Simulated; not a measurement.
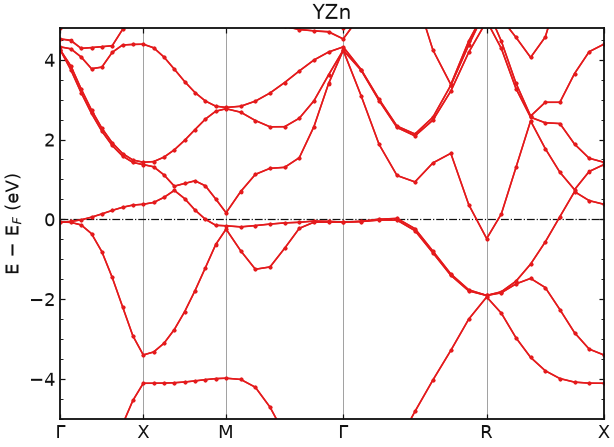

Band structure. Energies are counted from the Fermi level.

System: YZn, space group P1 (No. 1), 2 atoms in the cell, atoms moved at random, drawn with an rms of 0.02 Å.

```cif
data_structure
_symmetry_space_group_name_H-M 'P 1'
_symmetry_Int_Tables_number 1
_cell_length_a 3.5600
_cell_length_b 3.5600
_cell_length_c 3.5600
_cell_angle_alpha 90.000
_cell_angle_beta 90.000
_cell_angle_gamma 90.000
_cell_volume 45.12
loop_
_atom_site_label
_atom_site_type_symbol
_atom_site_fract_x
_atom_site_fract_y
_atom_site_fract_z
_atom_site_occupancy
Y1 Y 0.00433 0.99693 0.99937 1
Zn1 Zn 0.49917 0.49924 0.49616 1
```

PBE, all-electron LAPW, relativistic spinors, spin-orbit coupling, no magnetisation, 6×6×6 k mesh, Fermi-Dirac smearing of 0.05 eV.

Metal, semiconductor or insulator?

A metal: bands cross the Fermi level along this path.

Which levels at M lie nearest to the Fermi level?

At M the nearest levels lie 0.16 eV below and 0.16 eV above the Fermi level.

Bands are joined in order of energy, so crossings between the computed points show as kinks or gaps. In reduced coordinates of the cell that was run, X is (0, 0.5, 0), M is (0.5, 0.5, 0) and R is (0.5, 0.5, 0.5).

The PBE band structure with spin-orbit coupling behind this (2 atoms in its input) took 5.5 min of wall time on one thread of Intel Xeon at 2.7 GHz, with a peak memory of 0.8 GiB. Command: `dft run input.yaml --threads 1 --pin off --max-ram 3072MiB --backend cpu --events-out ev --progress --plain --runs-dir out`. The host was shared, so the time is rough. The program was a development build.
